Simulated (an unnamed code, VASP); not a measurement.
# BaTe: VASP beside the unnamed code

Aim: how closely do two programs agree when they are given the same cell, functional and k mesh? The cell comes out of the VASP series on this material, whose earlier steps may have relaxed, scaled or displaced it; both programs get it as it stands.

Method: plane waves, with VASP 6.6.1 beside it; single point at LDA, single point at LDA, spin-orbit coupling and band structure at LDA, in the unnamed code.

**1. The structure**

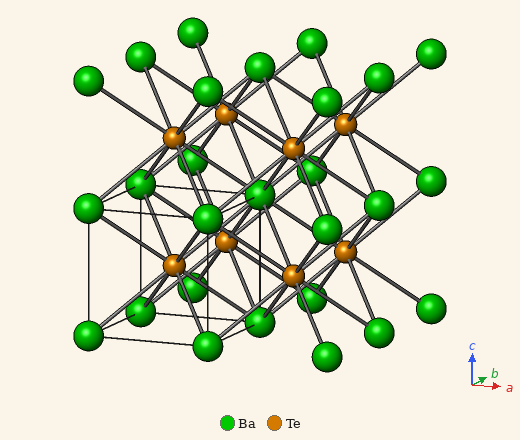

The starting structure, seen slightly off an axis (barium green, tellurium orange). 2×2×2 cells are drawn. Some periodic images of atoms are drawn too.

**2. The unnamed code: single point, LDA**

The unnamed code runs on its default PAW (the set named soft_2) files.

With cell and atoms fixed, the geometry can't cause a difference; cores, projectors, grids and the points listed under the comparison can.

Contents of input.yaml:

```yaml
crystal:
  lattice:
    - [4.262466, 0.0, 0.0]
    - [0.0, 4.262466, 0.0]
    - [0.0, 0.0, 4.262466]
  atoms:
    - { symbol: Ba, position: [0.0, 0.0, 0.0] }
    - { symbol: Te, position: [0.5, 0.5, 0.5] }
hamiltonian:
  xc: lda
  pseudopotentials: { kind: paw }
kpoints:
  mp_grid: { grid: [6, 6, 6] }
scf:
  occupations: { method: gaussian, width: 0.02 }
  n_extra_bands: 4
output:
  forces: true
  stress: true
  eigenvalues: true
```

Launch:

```sh
> dft run input.yaml --threads 2 --pin off --max-ram 4608MiB --backend cpu --events-out ev --progress --plain --runs-dir out
```

Numbers of over 12 decimals in the logs are rounded to 6 here.

What it wrote:

```text
scf.n_extra_bands = 4 over 13 filled bands (N_el = 26.0): the run solves 17 bands
Engine: dft, x86_64-unknown-linux-gnu
Pseudopotentials: kind: paw
Pseudopotential: Ba, paw, valence charge 10, recommended cutoff 420 eV (normal), Ba.paw
Pseudopotential: Te, paw, valence charge 16, recommended cutoff 420 eV (normal), Te.paw
Functional definition: SPW92
  exchange = slater_x
  correlation = pw_c
Crystal: 2 atoms, lattice volume = 77.443 Å³
Basis set: ecut = 420 eV, 1503 PW (Γ)
Bands: 17, of which v1, the nominal top of the filled ones, is band 13 counted from 1 (12 counted from 0)
Symmetry: 48 space group operations
Space group: Pm-3m (ITA 221), of the structure as read, at distance tolerance 4.3e-5 Å
k-points: 20 of 216
Non-local potential: Ba, projectors of the file, l = 0: 3, l = 1: 2, l = 2: 2, l = 3: 2
Non-local potential: Te, projectors of the file, l = 0: 2, l = 1: 2, l = 2: 2, l = 3: 2
PAW form: soft (Blöchl's): semilocal exchange-correlation on the pseudo side does not see the compensation charge
PAW frozen core: Ba, regenerated for the run's functional, and the local potential with it (the file was generated under x = pbe(κ = 0.804, μ = 0.219515), c = pbe(β = 0.066725))
PAW frozen core: Te, regenerated for the run's functional, and the local potential with it (the file was generated under x = pbe(κ = 0.804, μ = 0.219515), c = pbe(β = 0.066725))
PAW one-centre angular grid: Ba, 194 points (default); XC on 64 Gauss nodes
PAW one-centre angular grid: Te, 590 points (default); XC on 64 Gauss nodes
Initial density: superposition of atomic densities (neutral atoms: chi_scale 0, normalization atom), corrected by the library's trained network
Initial wavefunctions: pseudopotential atomic-orbital guess
Functional: x = slater, c = lda
SCF iter   1: F=—  HF=-12610.097091 eV  |F-HF|=—  |Δ(HF+E_count)|=         —  Δρ=3.97e-3  dr2=4.48e-3  ethr=1.77e-3  ⟨swp⟩=9.9  Hψ=2278  notcnv=0
preconditioner: auto → Resta (q_TF=auto, 2.275 Å⁻¹)  ε∞=3.1  [insulator: Δε(μ)=0.776 eV  Ē_g=10.968 eV  σ=0.020 eV  W_gap=1.00  n_scr=18 (ndim 8)  ℏωp=15.8 eV  f_vac=0.000  D(μ)=0.00/eV (n_scr^D=0)  ε∞_Penn≈3.1]
SCF iter   2: F=—  HF=-12610.096600 eV  |F-HF|=—  |Δ(HF+E_count)|=   4.91e-4  Δρ=2.01e-3  dr2=1.33e-3  ethr=1.72e-5  ⟨swp⟩=2.5  Hψ=781  notcnv=0
SCF iter   3: F=—  HF=-12610.096868 eV  |F-HF|=—  |Δ(HF+E_count)|=   2.67e-4  Δρ=3.32e-4  dr2=9.30e-5  ethr=5.10e-6  ⟨swp⟩=2.4  Hψ=671  notcnv=0
SCF iter   4: F=—  HF=-12610.096848 eV  |F-HF|=—  |Δ(HF+E_count)|=   1.96e-5  Δρ=1.09e-4  dr2=9.40e-6  ethr=3.58e-7  ⟨swp⟩=2.0  Hψ=600  notcnv=0
SCF iter   5: F=—  HF=-12610.096849 eV  |F-HF|=—  |Δ(HF+E_count)|=   1.41e-6  Δρ=3.49e-5  dr2=1.63e-6  ethr=3.62e-8  ⟨swp⟩=1.1  Hψ=353  notcnv=0
SCF iter   6: F=—  HF=-12610.096849 eV  |F-HF|=—  |Δ(HF+E_count)|=   6.03e-8  Δρ=8.33e-6  dr2=1.44e-7  ethr=6.28e-9  ⟨swp⟩=2.0  Hψ=400  notcnv=0
SCF iter   7: F=-12610.096849 eV  HF=-12610.096849 eV  |F-HF|=1.78e-9  |Δ(HF+E_count)|=   4.58e-8  Δρ=1.07e-6  dr2=2.19e-9  ethr=3.85e-10  ⟨swp⟩=5.8  Hψ=1625  notcnv=0
SCF 1 converged in 7 iterations: F = -12610.096849 eV  dr2 = 2.19e-9
  greatest PAW one-centre occupation: 0.999 electrons in one spin orbital (limit 2), on the Te atom at site 1 (counted from 0), in its partial waves of l = 2
SCF converged after 7 iterations
Free energy (F): -12610.096849 eV
Harris-Foulkes:  -12610.096849 eV  (|F-HF|=1.78e-9)
Internal energy: -12610.096849 eV  (E = F + TS)
E sigma→0 (E₀):  -12610.096849 eV
Fermi energy:    8.464769 eV
--- Per-component energies (eV) ---
  E_band       = -308.751788
  E_kinetic    = 350.002533
  E_local      = -1684.349882  (includes V_loc(G=0)·N_el)
  E_nonlocal   = -244.550722
  E_hartree    = 966.844428
  E_xc         = -291.133677
  E_vxc        = -241.274676  (∫ρ·V_xc dr)
  E_paw        = -9568.264718  (= ΣΔE_a)
  E_vpaw       = -422.269890  (= ΣTr[D̂ρ^β])
  E_aug_tail   = -0.000220  (compensation charges beyond the density's cutoff)
  E_ewald      = -2139.605768
  E_core_change = 0.961177  (= ΣΔE_core)
  E_smearing   = -0.000000  (= −TS)
  E_closure    = -0.000000  (closes the sum)
  Σ components = -12610.096849   (vs F -12610.096849, Δ=0.00e0)
--- Forces (eV/Å), atoms counted from 1 ---
  atom   1  Ba     0.00000000     0.00000000     0.00000000
  atom   2  Te     0.00000000    -0.00000000     0.00000000
  max |Σ_I F_I| component: 5.98e-30 eV/Å
--- Stress (GPa, compression-positive) ---
       -3.314293       0.000000       0.000000
        0.000000      -3.314293       0.000000
        0.000000       0.000000      -3.314293
  P = ⅓ Tr σ = -3.3143 GPa (-33.143 kbar)
--- Band table (eV; the first three rows and the last of 20) ---
  k-point 0: bands = [... 9 lower, -2.3156, 7.7349, 7.7349, 7.7349, 8.8498, 8.8498, 10.2679, 12.6886]
  k-point 1: bands = [... 9 lower, -2.1240, 6.5537, 7.6180, 7.6180, 8.9978, 9.6593, 11.3192, 12.7365]
  k-point 2: bands = [... 9 lower, -1.7560, 5.2505, 7.3873, 7.3873, 9.3698, 11.2325, 12.7620, 12.9634]
  k-point 19: bands = [... 9 lower, -1.4145, 5.2512, 5.2512, 5.2512, 12.7310, 12.7310, 12.7310, 14.3844]
```

Elapsed: 0.81 s, on 2 threads of Intel Xeon Platinum 8375C at 2.90GHz (Ice Lake), shared host; peak memory 0.4 GiB.

The run ends at a pressure of -3.31 GPa.

**3. VASP: single point, LDA**

The same cell, functional (in two slightly different forms), mesh and smearing now go to VASP, with its own data sets and cutoff.

Lines of VASP's logs that name or quote its potential files are left out.

Contents of INCAR:

```
SYSTEM = BaTe
PREC = Accurate
ENCUT = 400
EDIFF = 1E-08
NELM = 100
ISMEAR = 0
SIGMA = 0.02
LREAL = .FALSE.
ALGO = Normal
GGA = CA
NBANDS = 14
LORBIT = 11
LWAVE = .FALSE.
LCHARG = .FALSE.
KPAR = 4
```

Contents of POSCAR:

```
BaTe
1.0
    4.2624660000      0.0000000000      0.0000000000
    0.0000000000      4.2624660000      0.0000000000
    0.0000000000      0.0000000000      4.2624660000
Ba Te
1 1
Direct
    0.0000000000      0.0000000000      0.0000000000
    0.5000000000      0.5000000000      0.5000000000
```

Contents of KPOINTS:

```
Automatic mesh
0
Gamma
6 6 6
0 0 0
```

Contents of KPOINTS_OPT:

```
points round the band edges
26
Reciprocal
  0.5000000000   0.5000000000   0.0000000000 1
  0.0000000000   0.0000000000   0.0000000000 1
  0.4945728597   0.5000000000   0.0000000000 1
  0.5054271403   0.5000000000   0.0000000000 1
  0.5000000000   0.4945728597   0.0000000000 1
  0.5000000000   0.5054271403   0.0000000000 1
  0.5000000000   0.5000000000  -0.0054271403 1
  0.5000000000   0.5000000000   0.0054271403 1
  0.4796482240   0.5000000000   0.0000000000 1
  0.5203517760   0.5000000000   0.0000000000 1
  0.5000000000   0.4796482240   0.0000000000 1
  0.5000000000   0.5203517760   0.0000000000 1
  0.5000000000   0.5000000000  -0.0203517760 1
  0.5000000000   0.5000000000   0.0203517760 1
 -0.0054271403   0.0000000000   0.0000000000 1
  0.0054271403   0.0000000000   0.0000000000 1
  0.0000000000  -0.0054271403   0.0000000000 1
  0.0000000000   0.0054271403   0.0000000000 1
  0.0000000000   0.0000000000  -0.0054271403 1
  0.0000000000   0.0000000000   0.0054271403 1
 -0.0203517760   0.0000000000   0.0000000000 1
  0.0203517760   0.0000000000   0.0000000000 1
  0.0000000000  -0.0203517760   0.0000000000 1
  0.0000000000   0.0203517760   0.0000000000 1
  0.0000000000   0.0000000000  -0.0203517760 1
  0.0000000000   0.0000000000   0.0203517760 1
```

The projector-augmented-wave data sets are Ba_sv and Te (LDA family, release 64).

Launch:

```sh
> mpirun -np 4 vasp_std
```

What it wrote:

```text
[banner, memory and clock lines left out]
running    4 mpi-ranks, on    1 nodes
 distrk:  each k-point on    1 cores,    4 groups
 distr:  one band on    1 cores,    1 groups

 POSCAR found type information on POSCAR BaTe
 POSCAR found :  2 types and       2 ions
 LDA part: xc-table for (Slater(with rela. corr.)+CA(PZ))
 , standard interpolation
 POSCAR, INCAR and KPOINTS ok, starting setup
 FFT: planning ... GRIDC
 FFT: planning ... GRID_SOFT
 FFT: planning ... GRID
 WAVECAR not read
 entering main loop
       N       E                     dE             d eps       ncg     rms          rms(c)
DAV:   1     0.691270332818E+02    0.69127E+02   -0.54799E+03   560   0.787E+02
DAV:   2    -0.523429784184E+01   -0.74361E+02   -0.69185E+02   736   0.147E+02
DAV:   3    -0.934191231255E+01   -0.41076E+01   -0.40812E+01   750   0.373E+01
DAV:   4    -0.946274355542E+01   -0.12083E+00   -0.12081E+00   732   0.657E+00
DAV:   5    -0.946528788121E+01   -0.25443E-02   -0.25443E-02   772   0.806E-01    0.369E+00
DAV:   6    -0.933209689506E+01    0.13319E+00   -0.12032E-01   704   0.201E+00    0.233E+00
DAV:   7    -0.931153123309E+01    0.20566E-01   -0.86237E-02   718   0.165E+00    0.705E-01
DAV:   8    -0.931089806315E+01    0.63317E-03   -0.16177E-02   656   0.678E-01    0.167E-01
DAV:   9    -0.931086460905E+01    0.33454E-04   -0.13378E-03   668   0.224E-01    0.693E-02
DAV:  10    -0.931075683095E+01    0.10778E-03   -0.28705E-04   662   0.111E-01    0.166E-02
DAV:  11    -0.931076512787E+01   -0.82969E-05   -0.74846E-05   712   0.422E-02    0.177E-02
DAV:  12    -0.931075840364E+01    0.67242E-05   -0.14275E-05   686   0.205E-02    0.486E-03
DAV:  13    -0.931075804851E+01    0.35513E-06   -0.15877E-06   688   0.573E-03    0.261E-03
DAV:  14    -0.931075800221E+01    0.46304E-07   -0.14612E-07   744   0.176E-03    0.980E-04
DAV:  15    -0.931075800156E+01    0.64324E-09   -0.14547E-08   620   0.679E-04
   1 F= -.93107580E+01 E0= -.93107580E+01  d E =-.241164E-27
 Start KPOINTS_OPT (optional k-point list driver)
k-point batch [1-20\26]
       N       E                     dE             ncg
DAV:   1    -0.495600396515E+03   -0.63301E+04      560
DAV:   2    -0.199261467492E+04   -0.14970E+04      766
DAV:   3    -0.207300385809E+04   -0.80389E+02      758
DAV:   4    -0.207455837224E+04   -0.15545E+01      738
DAV:   5    -0.207458874519E+04   -0.30373E-01      774
DAV:   6    -0.207458929116E+04   -0.54597E-03      726
DAV:   7    -0.207458931190E+04   -0.20740E-04      730
DAV:   8    -0.207458931272E+04   -0.82635E-06      578
DAV:   9    -0.207458931276E+04   -0.31338E-07      546
DAV:  10    -0.207458931276E+04   -0.20473E-08      484
k-point batch [21-26\26]
       N       E                     dE             ncg
DAV:   1     0.332399944301E+04   -0.28187E+03      168
DAV:   2     0.284975310802E+04   -0.47425E+03      228
DAV:   3     0.282428278635E+04   -0.25470E+02      206
DAV:   4     0.282373312338E+04   -0.54966E+00      210
DAV:   5     0.282372546069E+04   -0.76627E-02      216
DAV:   6     0.282372542850E+04   -0.32193E-04      204
DAV:   7     0.282372542828E+04   -0.21248E-06      216
DAV:   8     0.282372542828E+04   -0.88266E-09      132
```

Hardware: 4 MPI ranks of Intel Xeon Platinum 8488C (Sapphire Rapids), shared host.

OUTCAR, selected parts (step 3):

```text
ion  position               nearest neighbor table
   1  0.000  0.000  0.000-   2 3.69   2 3.69   2 3.69   2 3.69   2 3.69   2 3.69   2 3.69   2 3.69

  LATTYP: Found a simple cubic cell.
 ALAT       =     4.2624660000

 Subroutine GETGRP returns: Found 48 space group operations
 (whereof 48 operations were pure point group operations)

The static configuration has the point symmetry O_h .

 Found     20 irreducible k-points:

   k-points           NKPTS =     20   k-points in BZ     NKDIM =     20   number of bands    NBANDS=     14

   dimension x,y,z NGX =    28 NGY =   28 NGZ =   28
   dimension x,y,z NGXF=    56 NGYF=   56 NGZF=   56

   ENCUT  =  400.0 eV  29.40 Ry    5.42 a.u.   6.95  6.95  6.95*2*pi/ulx,y,z

   NELECT =      16.0000    total number of electrons

 k-points in reciprocal lattice and weights: Automatic mesh
   0.00000000  0.00000000  0.00000000       0.005
   0.16666667  0.00000000  0.00000000       0.028
   0.33333333  0.00000000  0.00000000       0.028
   0.50000000  0.00000000  0.00000000       0.014
   0.16666667  0.16666667  0.00000000       0.056
   0.33333333  0.16666667  0.00000000       0.111
   0.50000000  0.16666667  0.00000000       0.056
   0.33333333  0.33333333  0.00000000       0.056
   0.50000000  0.33333333  0.00000000       0.056
[...]
0.50000000  0.50000000  0.33333333       0.028
   0.50000000  0.50000000  0.50000000       0.005

 average (electrostatic) potential at core
       1 -35.8314       2 -90.3576

 E-fermi :   3.7662

 k-point     1 :       0.0000    0.0000    0.0000
  band No.  band energies     occupation
    ...
      4      -9.4734      2.00000
      5      -6.8019      2.00000
      6       3.2424      2.00000
      7       3.2424      2.00000
      8       3.2424      2.00000
      9       4.2792      0.00000
     10       4.2792      0.00000
     11       5.7554      0.00000
     12       8.1058      0.00000
     13       8.1058      0.00000
    ...

 k-point     2 :       0.1667    0.0000    0.0000
  band No.  band energies     occupation
    ...
      4      -9.4606      2.00000
      5      -6.6098      2.00000
      6       2.0316      2.00000
      7       3.1124      2.00000
      8       3.1124      2.00000
      9       4.4294      0.00000
     10       5.1245      0.00000
     11       6.8139      0.00000
     12       8.1928      0.00000
     13       8.2151      0.00000
    ...

 k-point     3 :       0.3333    0.0000    0.0000
  band No.  band energies     occupation
    ...
      4      -9.4348      2.00000
      5      -6.2386      2.00000
      6       0.7145      2.00000
      7       2.8592      2.00000
      8       2.8592      2.00000
      9       4.8016      0.00000
     10       6.7385      0.00000
     11       8.2418      0.00000
     12       8.3862      0.00000
     13       8.6311      0.00000
    ...

  Total       -1.3775650     -1.3775650     -1.3775650      0.0000000      0.0000000     -0.0000000
  in kB      -28.4996739    -28.4996739    -28.4996739      0.0000000      0.0000000     -0.0000000
  external PRESSURE =     -28.4996739 kB  Pullay stress =       0.0000000 kB

  energy-cutoff  :      400.00
  volume of cell :       77.44
      direct lattice vectors                 reciprocal lattice vectors
     4.262466000  0.000000000  0.000000000     0.234605977  0.000000000  0.000000000
     0.000000000  4.262466000  0.000000000     0.000000000  0.234605977  0.000000000
     0.000000000  0.000000000  4.262466000     0.000000000  0.000000000  0.234605977

 POSITION                                       TOTAL-FORCE (eV/Angst)
 -----------------------------------------------------------------------------------
      0.00000      0.00000      0.00000         0.000000      0.000000      0.000000
      2.13123      2.13123      2.13123         0.000000      0.000000      0.000000
 -----------------------------------------------------------------------------------
    total drift:                               -0.000000      0.000000      0.000000

  FREE ENERGIE OF THE ION-ELECTRON SYSTEM (eV)
  ---------------------------------------------------
  free  energy   TOTEN  =        -9.3107580016 eV

  energy  without entropy=       -9.3107580016  energy(sigma->0) =       -9.31075800

 total charge
# of ion       s       p       d       tot
------------------------------------------
    1        2.007   5.582   0.266   7.855
    2        1.353   2.088   0.006   3.447
--------------------------------------------------
tot          3.360   7.670   0.272  11.302

[... 3 further parts left out ...]
```

The run ends at a pressure of -2.85 GPa.

**4. Comparison**

Known differences besides the PAW data sets themselves: the two LDA forms differ slightly; the data sets hold 26 valence electrons in the unnamed code (default PAW (the set named soft_2) files) and 16 in VASP; the cutoff is 420 eV in the unnamed code and 400 eV in VASP; the unnamed code makes its cores anew for this functional, VASP keeps those of its LDA data sets. Total energies have different zeros and are not compared.

Compared:

```csv
quantity,unnamed code,VASP,difference
pressure (GPa),-3.31,-2.85,-0.46
gap on the k mesh (eV),0.770,0.661,+0.109
```

**5. Looking for the cause**

The difference is large enough to ask for its cause, so further runs change the set-up of one program at a time, as the table lists.

```csv
run,difference in gap on the k mesh (eV)
as above,0.11
"cores kept as stored, as VASP does, whose cores stay as stored",0.11
The unnamed code's larger PAW set (cutoff 430 eV),0.11
norm-conserving potentials (cutoff 1120 eV),0.11
```

Wall times of the further runs, in the table's order: the unnamed code 0.87 s, the unnamed code 1.1 s and the unnamed code 3 s, on 2 threads of Intel Xeon Platinum 8375C at 2.90GHz (Ice Lake), shared host.

**6. VASP: single point, LDA, spin-orbit coupling**

With cell and atoms fixed, the geometry can't cause a difference; cores, projectors, grids and the points listed under the comparison can.

INCAR: that of step 3 with these lines changed.

```diff
@@ -10,3 +10,8 @@
 GGA = CA
-NBANDS = 14
+LNONCOLLINEAR = .TRUE.
+MAGMOM = 0 0 0 0 0 0
+NBANDS = 28
+GGA_COMPAT = .FALSE.
+LASPH = .TRUE.
+LSORBIT = .TRUE.
 LORBIT = 11
```

POSCAR is that of step 3.

KPOINTS is that of step 3.

KPOINTS_OPT is that of step 3.

Launch:

```sh
> mpirun -np 4 vasp_ncl
```

What it wrote:

```text
[... set-up lines as in an earlier step ...]
 entering main loop
       N       E                     dE             d eps       ncg     rms          rms(c)
DAV:   1     0.801405817716E+02    0.80141E+02   -0.54135E+03  1120   0.784E+02
DAV:   2    -0.417772781245E+01   -0.84318E+02   -0.79620E+02  1492   0.166E+02
DAV:   3    -0.959681490999E+01   -0.54191E+01   -0.53684E+01  1536   0.432E+01
DAV:   4    -0.977115922239E+01   -0.17434E+00   -0.17398E+00  1692   0.696E+00
[...]
DAV:  12    -0.961620695210E+01   -0.40857E-05   -0.24258E-06  1280   0.990E-03    0.791E-03
DAV:  13    -0.961620721728E+01   -0.26518E-06   -0.13386E-07  1476   0.223E-03    0.134E-03
DAV:  14    -0.961620722503E+01   -0.77446E-08   -0.26541E-08  1204   0.914E-04
   1 F= -.96162072E+01 E0= -.96162072E+01  d E =-.184164E-43  mag=    -0.0000    -0.0000     0.0000
 Start KPOINTS_OPT (optional k-point list driver)
k-point batch [1-20\26]
       N       E                     dE             ncg
DAV:   1    -0.365495788709E+03   -0.59604E+04     1120
DAV:   2    -0.196805749106E+04   -0.16026E+04     1564
DAV:   3    -0.207640810296E+04   -0.10835E+03     1440
DAV:   4    -0.207973475931E+04   -0.33267E+01     1588
[...]
DAV:   8    -0.207976364402E+04   -0.67888E-06     1256
DAV:   9    -0.207976364405E+04   -0.31119E-07      972
DAV:  10    -0.207976364406E+04   -0.23570E-08      740
k-point batch [21-26\26]
       N       E                     dE             ncg
DAV:   1     0.329148499939E+04   -0.85597E+02      336
DAV:   2     0.278170771071E+04   -0.50978E+03      444
DAV:   3     0.274345610657E+04   -0.38252E+02      480
DAV:   4     0.274151977929E+04   -0.19363E+01      452
DAV:   5     0.274151161032E+04   -0.81690E-02      380
DAV:   6     0.274151146604E+04   -0.14428E-03      408
DAV:   7     0.274151146313E+04   -0.29111E-05      380
DAV:   8     0.274151146303E+04   -0.10420E-06      376
DAV:   9     0.274151146302E+04   -0.42387E-08      328
```

Parts of OUTCAR (step 6):

```text
  Total       -1.3683036     -1.3683036     -1.3683036     -0.0000000     -0.0000000      0.0000000
  in kB      -28.3080712    -28.3080712    -28.3080712     -0.0000000     -0.0000000      0.0000000
  external PRESSURE =     -28.3080712 kB  Pullay stress =       0.0000000 kB

  FREE ENERGIE OF THE ION-ELECTRON SYSTEM (eV)
  ---------------------------------------------------
  free  energy   TOTEN  =        -9.6162072250 eV

  energy  without entropy=       -9.6162072250  energy(sigma->0) =       -9.61620723

 magnetization (x)
# of ion       s       p       d       tot
------------------------------------------
    1        0.000  -0.000   0.000   0.000
    2       -0.000   0.000  -0.000  -0.000
--------------------------------------------------
tot          0.000  -0.000  -0.000   0.000

 magnetization (y)
# of ion       s       p       d       tot
------------------------------------------
    1       -0.000   0.000   0.000  -0.000
    2       -0.000   0.000   0.000  -0.000
--------------------------------------------------
tot         -0.000   0.000   0.000  -0.000

 magnetization (z)
# of ion       s       p       d       tot
------------------------------------------
    1       -0.000   0.000   0.000  -0.000
    2        0.000   0.000   0.000   0.000
--------------------------------------------------
tot         -0.000   0.000   0.000  -0.000

[... 2 parts as in an earlier step ...]

[... 2 further parts left out ...]
[key lines of the parts left out:]
E-fermi :   3.8435
```

The run ends at a pressure of -2.83 GPa.

(Continued in part 2 of 2.)

[Lines on the potential files, build, host, timing and source positions are cut from VASP's logs without a mark.]

[Logs are printed without paths, hosts, clocks, repeated set-up lines and the standing remarks that a program may print on its own settings, such as how far it seeks lower states.]

[Hosts, paths, dates, database ids (printed as entryN), source tags and the programs' standing remarks are cut or masked in the printed files.]
